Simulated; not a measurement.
# Bands by layer and vacuum level of monolayer T-CdI2, strain -3 %

Aim: the bands that angle-resolved photoemission would see on monolayer T-CdI2, strain -3 %, and the vacuum level. Spin–orbit coupling is left out of the bands unless a step names it.

Method: DFT, PBEsol, plane-wave PAW, scalar-relativistic; PAW set soft_1.

### 1. Starting point

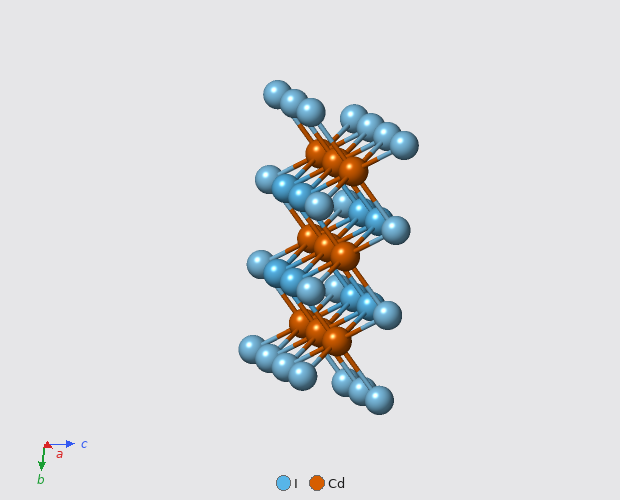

The cell as given, from the side, with the c axis across the page (iodine blue, cadmium orange). 2×2×1 cells are drawn. Some periodic images of atoms are drawn too.

The cell holds 3 atoms: 2 I and 1 Cd. Its edges and angles: a = 4.117 Å, b = 4.117 Å, c = 18.419 Å, α = 90.0°, β = 90.0°, γ = 120.0°. It derives from CdI2. How the cell was made: sheets cut from a layered crystal; 1 sheet; biaxial strain (%): -3. Regions: L1, 1 atom (1 I); L2, 1 atom (1 Cd); L3, 1 atom (1 I). Vacuum lies along c.

### 2. Relaxing the atoms

Levels and vacuum steps follow bond lengths, so the atoms are relaxed first. A dispersion term is on.

input.yaml reads:

```yaml
crystal:
  lattice:
    - [4.11668, 0.0, 0.0]
    - [-2.05834, 3.5651494596, 0.0]
    - [0.0, 0.0, 18.4185256]
  atoms:
    - { symbol: I, position: [0.333333333, 0.666666667, 0.592801283] }
    - { symbol: Cd, position: [0.0, 0.0, 0.5] }
    - { symbol: I, position: [0.666666667, 0.333333333, 0.407198717] }
kpoints:
  mp_grid: { grid: [6, 6, 1] }
scf:
  occupations: { method: fermi_dirac, width: 0.02 }
  n_extra_bands: 8
hamiltonian:
  xc: pbesol
  pseudopotentials: { kind: paw, paw: { folder: soft_1 }, xc_functional: pbe }
  dispersion: d3bj
output:
  forces: true
  write_potential: true
  volumetric_format: []
relax:
  f_tol: 0.03
  max_steps: 45
```

Command:

```console
dft run input.yaml --threads 4 --pin off --max-ram 11264MiB --backend cpu --events-out ev --progress --plain --runs-dir out
```

Numbers of over 12 decimals in the logs are rounded to 6 here.

Output:

```text
scf.n_extra_bands = 8 over 27 filled bands (N_el = 54.0): the run solves 35 bands
Engine: dft, x86_64-unknown-linux-gnu
Pseudopotentials: kind: paw
Pseudopotential: I, paw, valence charge 17, recommended cutoff 420 eV (normal), soft_1/I.paw
Pseudopotential: Cd, paw, valence charge 20, recommended cutoff 420 eV (normal), soft_1/Cd.paw
Functional definition: PBEsol
  exchange = pbesol_x
  correlation = pbesol_c
Crystal: 3 atoms, lattice volume = 270.321 Å³
Basis set: ecut = 420 eV, 5209 PW (Γ), exchange–correlation on 60×60×250 points (8 copies of the dense FFT grid, shifted against one another)
Bands: 35, of which v1, the nominal top of the filled ones, is band 27 counted from 1 (26 counted from 0)
Symmetry: 12 space group operations
Space group: P-3m1 (ITA 164), of the structure as read, at distance tolerance 6.5e-5 Å
k-points: 7 of 36
Non-local potential: I, projectors of the file, l = 0: 2, l = 1: 2, l = 2: 2, l = 3: 1
Non-local potential: Cd, projectors of the file, l = 0: 3, l = 1: 2, l = 2: 2, l = 3: 1
PAW form: soft (Blöchl's): semilocal exchange-correlation on the pseudo side does not see the compensation charge
PAW frozen core: I, regenerated for the run's functional, and the local potential with it (the file was generated under x = pbe(κ = 0.804, μ = 0.219515), c = pbe(β = 0.066725))
PAW frozen core: Cd, regenerated for the run's functional, and the local potential with it (the file was generated under x = pbe(κ = 0.804, μ = 0.219515), c = pbe(β = 0.066725))
PAW one-centre angular grid: I, 590 points (default); XC on 64 Gauss nodes
PAW one-centre angular grid: Cd, 590 points (default); XC on 64 Gauss nodes
Initial density: superposition of atomic densities (neutral atoms: chi_scale 0, normalization atom)
Initial wavefunctions: pseudopotential atomic-orbital guess
Functional: x = pbesol(κ = 0.804, μ = 0.123457), c = pbesol(β = 0.046)
iter 1 solved again at ethr=1.91e-3 eV; its pass at ethr=3.10e-3 eV (dr2=1.03e0 eV) is discarded
SCF iter   1: F=—  HF=-23051.498761 eV  |F-HF|=—  |Δ(HF+E_count)|=         —  Δρ=1.22e-2  dr2=9.78e-1  ethr=1.91e-3  ⟨swp⟩=1.3  Hψ=1588  notcnv=0
preconditioner: auto → Resta (q_TF=auto, 2.086 Å⁻¹)  ε∞=2.0  [insulator: Δε(μ)=2.778 eV  Ē_g=11.568 eV  σ=0.020 eV  W_gap=1.00  n_scr=54 (ndim 8)  ℏωp=11.5 eV  f_vac=0.627  D(μ)=0.00/eV (n_scr^D=0)  ε∞_Penn≈2.0  vacuum switching on, ρ_ref=9.7e-3 e/Å³]
SCF iter   2: F=—  HF=-23051.217755 eV  |F-HF|=—  |Δ(HF+E_count)|=   2.81e-1  Δρ=6.15e-3  dr2=8.79e-2  ethr=1.81e-3  ⟨swp⟩=4.0  Hψ=445  notcnv=0
SCF iter   3: F=—  HF=-23051.192364 eV  |F-HF|=—  |Δ(HF+E_count)|=   2.54e-2  Δρ=2.51e-3  dr2=1.57e-2  ethr=1.63e-4  ⟨swp⟩=3.0  Hψ=431  notcnv=0  defer=17
SCF iter   4: F=—  HF=-23051.189124 eV  |F-HF|=—  |Δ(HF+E_count)|=   3.24e-3  Δρ=4.91e-4  dr2=4.28e-4  ethr=2.90e-5  ⟨swp⟩=3.0  Hψ=367  notcnv=0  defer=17
SCF iter   5: F=—  HF=-23051.189253 eV  |F-HF|=—  |Δ(HF+E_count)|=   1.29e-4  Δρ=1.38e-4  dr2=3.79e-5  ethr=7.93e-7  ⟨swp⟩=2.0  Hψ=319  notcnv=0  defer=17
SCF iter   6: F=-23051.189252 eV  HF=-23051.189254 eV  |F-HF|=2.03e-6  |Δ(HF+E_count)|=   1.11e-6  Δρ=3.75e-5  dr2=3.54e-6  ethr=4.17e-8  ⟨swp⟩=12.0  Hψ=2150  notcnv=0
SCF 1 converged in 6 iterations: F = -23051.189252 eV  dr2 = 3.54e-6
  greatest PAW one-centre occupation: 1.000 electrons in one spin orbital (limit 2), on the Cd atom at site 1 (counted from 0), in its partial waves of l = 0
relax step   1: F+E_penalty+E_count = -23051.18925230 eV  Δ(F+E_penalty+E_count) = +0.000e0 eV  max|allowed force component| = 1.742e-1 eV/Å  Δτ_max = 0.0000 Å  (6 SCF iters, dr2 threshold 2.25e-5 eV, accepted)
Initial density: handed on by an earlier stage of this run
Initial wavefunctions: those handed on with the density
iter 1 solved again at ethr=9.15e-6 eV; its pass at ethr=3.10e-3 eV (dr2=4.94e-3 eV) is discarded
SCF iter   1: F=—  HF=-23051.191466 eV  |F-HF|=—  |Δ(HF+E_count)|=         —  Δρ=9.57e-4  dr2=3.01e-3  ethr=9.15e-6  ⟨swp⟩=3.0  Hψ=1021  notcnv=0  defer=18
preconditioner: auto → Resta (q_TF=auto, 2.086 Å⁻¹)  ε∞=1.9  [insulator: Δε(μ)=2.274 eV  Ē_g=11.859 eV  σ=0.020 eV  W_gap=1.00  n_scr=54 (ndim 8)  ℏωp=11.5 eV  f_vac=0.624  D(μ)=0.00/eV (n_scr^D=0)  ε∞_Penn≈1.9  vacuum switching on, ρ_ref=1.0e-2 e/Å³]
SCF iter   2: F=—  HF=-23051.190826 eV  |F-HF|=—  |Δ(HF+E_count)|=   6.40e-4  Δρ=4.54e-4  dr2=4.59e-4  ethr=5.58e-6  ⟨swp⟩=2.3  Hψ=298  notcnv=0  defer=18
SCF iter   3: F=—  HF=-23051.190680 eV  |F-HF|=—  |Δ(HF+E_count)|=   1.46e-4  Δρ=1.76e-4  dr2=8.48e-5  ethr=8.49e-7  ⟨swp⟩=2.0  Hψ=290  notcnv=0  defer=18
SCF iter   4: F=—  HF=-23051.190672 eV  |F-HF|=—  |Δ(HF+E_count)|=   7.13e-6  Δρ=3.52e-5  dr2=3.16e-6  ethr=1.57e-7  ⟨swp⟩=2.0  Hψ=297  notcnv=0  defer=18
SCF iter   5: F=-23051.190673 eV  HF=-23051.190673 eV  |F-HF|=3.34e-7  |Δ(HF+E_count)|=   1.05e-6  Δρ=1.57e-5  dr2=5.51e-7  ethr=3.51e-9  ⟨swp⟩=11.0  Hψ=1747  notcnv=0
SCF 2 converged in 5 iterations: F = -23051.190673 eV  dr2 = 5.51e-7
relax step   2: F+E_penalty+E_count = -23051.19067315 eV  Δ(F+E_penalty+E_count) = -1.421e-3 eV  max|allowed force component| = 1.438e-1 eV/Å  Δτ_max = 0.0572 Å  (5 SCF iters, dr2 threshold 1.90e-6 eV, accepted)
SCF iter   1: F=—  HF=-23051.194718 eV  |F-HF|=—  |Δ(HF+E_count)|=         —  Δρ=4.43e-4  dr2=6.60e-4  ethr=1.10e-5  ⟨swp⟩=6.4  Hψ=660  notcnv=0  defer=18
preconditioner: auto → Resta (q_TF=auto, 2.086 Å⁻¹)  ε∞=1.9  [insulator: Δε(μ)=2.313 eV  Ē_g=11.906 eV  σ=0.020 eV  W_gap=1.00  n_scr=54 (ndim 8)  ℏωp=11.5 eV  f_vac=0.627  D(μ)=0.00/eV (n_scr^D=0)  ε∞_Penn≈1.9  vacuum switching on, ρ_ref=1.0e-2 e/Å³]
SCF iter   2: F=—  HF=-23051.194542 eV  |F-HF|=—  |Δ(HF+E_count)|=   1.77e-4  Δρ=2.00e-4  dr2=8.60e-5  ethr=1.22e-6  ⟨swp⟩=2.0  Hψ=331  notcnv=0  defer=18
SCF iter   3: F=—  HF=-23051.194528 eV  |F-HF|=—  |Δ(HF+E_count)|=   1.43e-5  Δρ=8.08e-5  dr2=1.57e-5  ethr=1.59e-7  ⟨swp⟩=3.0  Hψ=325  notcnv=0  defer=18
SCF iter   4: F=-23051.194526 eV  HF=-23051.194526 eV  |F-HF|=1.72e-7  |Δ(HF+E_count)|=   1.59e-6  Δρ=1.80e-5  dr2=8.38e-7  ethr=2.39e-9  ⟨swp⟩=10.0  Hψ=1777  notcnv=0
SCF 3 converged in 4 iterations: F = -23051.194526 eV  dr2 = 8.38e-7
relax step   3: F+E_penalty+E_count = -23051.19452589 eV  Δ(F+E_penalty+E_count) = -3.853e-3 eV  max|allowed force component| = 6.548e-3 eV/Å  Δτ_max = 0.0254 Å  (4 SCF iters, dr2 threshold 1.29e-6 eV, accepted)
iter 1 solved again at ethr=1.55e-9 eV; its pass at ethr=3.10e-3 eV (dr2=8.39e-7 eV) is discarded
SCF iter   1: F=—  HF=-23051.194540 eV  |F-HF|=—  |Δ(HF+E_count)|=         —  Δρ=1.80e-5  dr2=8.39e-7  ethr=1.55e-9  ⟨swp⟩=1.0  Hψ=660  notcnv=0  defer=18
preconditioner: auto → Resta (q_TF=auto, 2.086 Å⁻¹)  ε∞=1.9  [insulator: Δε(μ)=2.319 eV  Ē_g=11.905 eV  σ=0.020 eV  W_gap=1.00  n_scr=54 (ndim 8)  ℏωp=11.5 eV  f_vac=0.627  D(μ)=0.00/eV (n_scr^D=0)  ε∞_Penn≈1.9  vacuum switching on, ρ_ref=1.0e-2 e/Å³]
SCF iter   2: F=—  HF=-23051.194526 eV  |F-HF|=—  |Δ(HF+E_count)|=   1.40e-5  Δρ=7.83e-6  dr2=1.75e-7  ethr=1.55e-9  ⟨swp⟩=2.1  Hψ=406  notcnv=0  defer=18
SCF iter   3: F=-23051.194526 eV  HF=-23051.194526 eV  |F-HF|=2.61e-8  |Δ(HF+E_count)|=   6.68e-8  Δρ=3.84e-6  dr2=4.87e-8  ethr=1.85e-10  ⟨swp⟩=9.6  Hψ=1431  notcnv=0
SCF 4 converged in 3 iterations: F = -23051.194526 eV  dr2 = 4.87e-8
relax step   4: F+E_penalty+E_count = -23051.19452616 eV  Δ(F+E_penalty+E_count) = -2.705e-7 eV  max|allowed force component| = 6.606e-3 eV/Å  Δτ_max = 0.0000 Å  (3 SCF iters, accepted)
NSCF: frozen V_eff on 7 k-points
the band table was solved once a step of the walk had ended and its energy, with any forces and stress, was formed, with the checks that follow a solve (1568 applications of the Hamiltonian). They found nothing against the state; the energy, forces and stress were not computed again (output.eigenvalues in the input reference)
WARN: The output density's exchange-correlation potential varies sharply where the density is thin. Do not read a vacuum level from v_tot or v_xc, or from such a field of the output density. On a cell that repeats whose density bears no net charge and no dipole along the vacuum's axis use v_es (v_loc + v_h of the components); under efield.dipole_correction with no amplitude use v_es + v_field, which holds any externa [...]
SCF converged after 3 iterations
Free energy (F): -23051.194526 eV
Harris-Foulkes:  -23051.194526 eV  (|F-HF|=2.61e-8)
Internal energy: -23051.194526 eV  (E = F + TS)
E sigma→0 (E₀):  -23051.194526 eV
Fermi energy:    -0.005607 eV
--- Per-component energies (eV) ---
  E_band       = -1663.107056
  E_kinetic    = 760.048363
  E_local      = -36453.834484  (includes V_loc(G=0)·N_el)
  E_nonlocal   = 359.352539
  E_hartree    = 17651.905981
  E_xc         = -369.743378
  E_vxc        = -417.244190  (∫ρ·V_xc dr)
  E_paw        = -13437.793619  (= ΣΔE_a)
  E_vpaw       = -1215.256509  (= ΣTr[D̂ρ^β])
  E_aug_tail   = -0.004668  (compensation charges beyond the density's cutoff)
  E_ewald      = 8438.370314
  E_disp       = -0.661807  (pairwise vdW)
  E_core_change = 1.166233  (= ΣΔE_core)
  E_smearing   = -0.000000  (= −TS)
  E_closure    = -0.000000  (closes the sum)
  Σ components = -23051.194526   (vs F -23051.194526, Δ=0.00e0)
--- Forces (eV/Å), atoms counted from 1 ---
  atom   1  I      0.00000000     0.00000000    -0.00660577
  atom   2  Cd    -0.00000000     0.00000000     0.00000000
  atom   3  I     -0.00000000     0.00000000     0.00660577
  max |Σ_I F_I| component: 1.73e-18 eV/Å
--- Band table (eV; the first three rows and the last of 7) ---
  k-point 0: bands = [... 23 lower, -1.4991, -1.4991, -1.1624, -1.1624, 1.8039, 3.2706, 4.6044, 4.6508, ... 4 higher]
  k-point 1: bands = [... 23 lower, -2.2618, -2.0086, -1.8538, -1.2231, 2.3331, 3.8936, 4.6082, 4.8334, ... 4 higher]
  k-point 2: bands = [... 23 lower, -3.0025, -2.4081, -1.9341, -1.3954, 1.6554, 3.8410, 4.7780, 5.5168, ... 4 higher]
  k-point 6: bands = [... 23 lower, -3.8283, -3.6014, -2.0214, -2.0214, 1.8184, 4.6510, 4.6510, 6.3100, ... 4 higher]
--- Relaxed structure (4 steps of the walk, 4 accepted, 0 SCFs on fresh bases) ---
  F+E_penalty+E_count = -23051.19452616 eV   max|allowed force component| = 6.606e-3 eV/Å
  atoms:
    - { symbol: I, position: [0.333333, 0.666667, 0.594526] }
    - { symbol: Cd, position: [0, 0, 0.500000] }
    - { symbol: I, position: [0.666667, 0.333333, 0.405474] }
```

The job ended after 12 s (4 threads of Intel Xeon at 2.50GHz (Skylake/Cascade Lake), shared host; peak memory 0.59 GiB).

Relaxation path:

```tsv
step	energy less that of the first step (eV)	largest force component (eV/Å)
1	0.0000	0.1742
2	-0.0014	0.1438
3	-0.0053	0.0065
4	-0.0053	0.0066
```

Forces are held to the 12 operations that the run works with; a distortion that breaks them can't arise in this run.

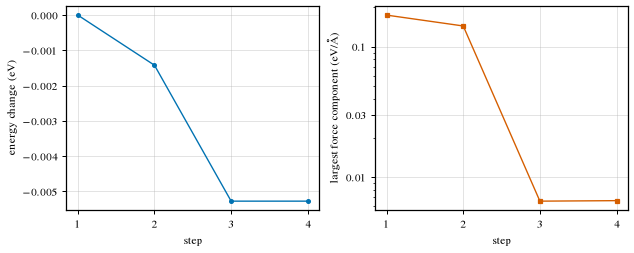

Energy and largest force along the relaxation.

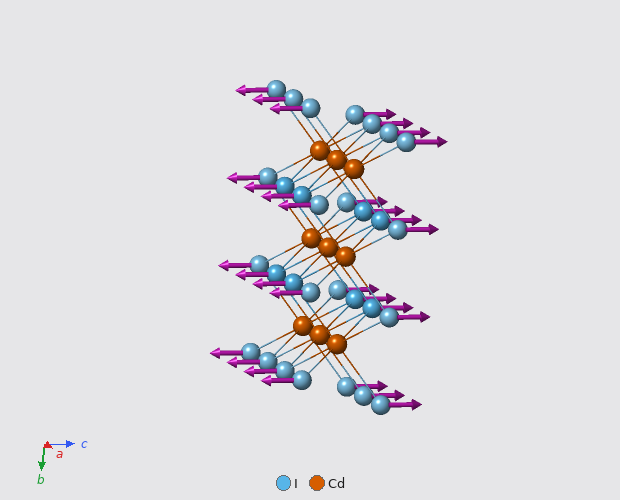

Displacements in the relaxation, exaggerated; the longest in the cell stands for 0.03 Å. 2×2×1 cells are drawn. Some periodic images of atoms are drawn too.

The atoms that moved most (Å):

```tsv
atom	dx	dy	dz	length
I3	0.000	0.000	-0.032	0.032
I1	0.000	0.000	0.032	0.032
```

The relaxed structure:

```xyz
3
Lattice="4.1167 0.0000 0.0000 -2.0583 3.5651 0.0000 0.0000 0.0000 18.4185" Properties=species:S:1:pos:R:3
I     0.0000    2.3768   10.9503
Cd    0.0000    0.0000    9.2093
I     2.0583    1.1884    7.4682
```

This step gave:

```
free energy                                                         : -23051.1945 eV
Fermi energy                                                        : -0.005607 eV
symmetry operations                                                 : 12
gap on the k-mesh                                                   : 2.319 eV
ionisation potential, upper face                                    : 6.072 eV
upper vacuum level less the lowest empty level (Kohn–Sham affinity) : 3.753 eV
ionisation potential, lower face                                    : 6.072 eV
```

The relaxation ends 1.8 meV an atom lower, with a largest force component of 0.0066 eV/Å.

(Part 1 of 2 ends here.)

[Logs are printed without paths, hosts, clocks, repeated set-up lines and the standing remarks that a program may print on its own settings, such as how far it seeks lower states.]

[Hosts, paths, dates, database ids (printed as entryN), source tags and the programs' standing remarks are cut or masked in the printed files.]

[Maps of the electrostatic potential energy from the program leave out the sawtooth potential of an applied field or a dipole correction, so their vacuum need not be flat; work functions include it.]
